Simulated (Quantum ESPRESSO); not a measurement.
# Band structure of MoSe₂

Two layers of MoSe₂; a = 3.288 Å in the plane. These bands were computed with PBE in Quantum ESPRESSO (a plane-wave cutoff of 544 eV and 12 × 12 × 1 k-points). Dots are the computed points. Zero is the top of the valence band.

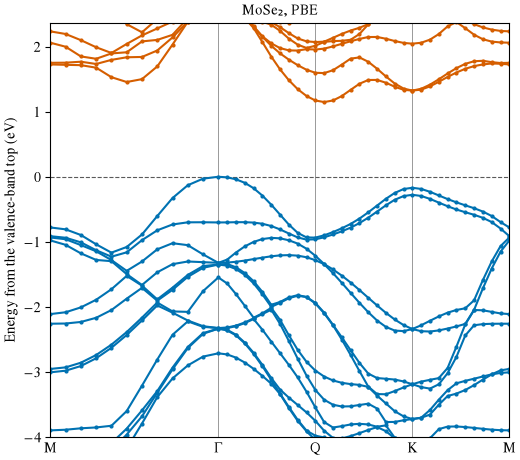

Along this path the valence-band top lies at Γ and the conduction-band bottom between Q and K (about 9 % of the way from Q). The gap between them is 1.15 eV and indirect; the smallest vertical gap is 1.49 eV, at K. Gaps from PBE tend to fall short of measured ones, often by a third or more. Spin–orbit coupling isn't included.

```
point  highest filled (eV)  lowest empty (eV)  difference (eV)
    M                −0.78               1.73             2.50
    Γ                 0.00               2.66             2.66
    Q                −0.94               1.17             2.11
    K                −0.17               1.32             1.49
```

Some of these levels lie outside the frame of the plot.

Measured cost of this study's runs, whether or not they are used above (Quantum ESPRESSO's pw.x, PBE+D3(BJ), MoSe2, 6 atoms, cutoff 544.2 eV), all on 4 MPI ranks of Intel Xeon at 2.70GHz, shared host:

| run | k-mesh | wall time |
| --- | --- | --- |
| SCF | 12×12×1 | 63 s |
| bands at fixed density | – | 99 s |

Each time is that of one step. Some steps read the files of earlier runs, which need not all be listed here.

[This study's Quantum ESPRESSO runs used version 7.5.]
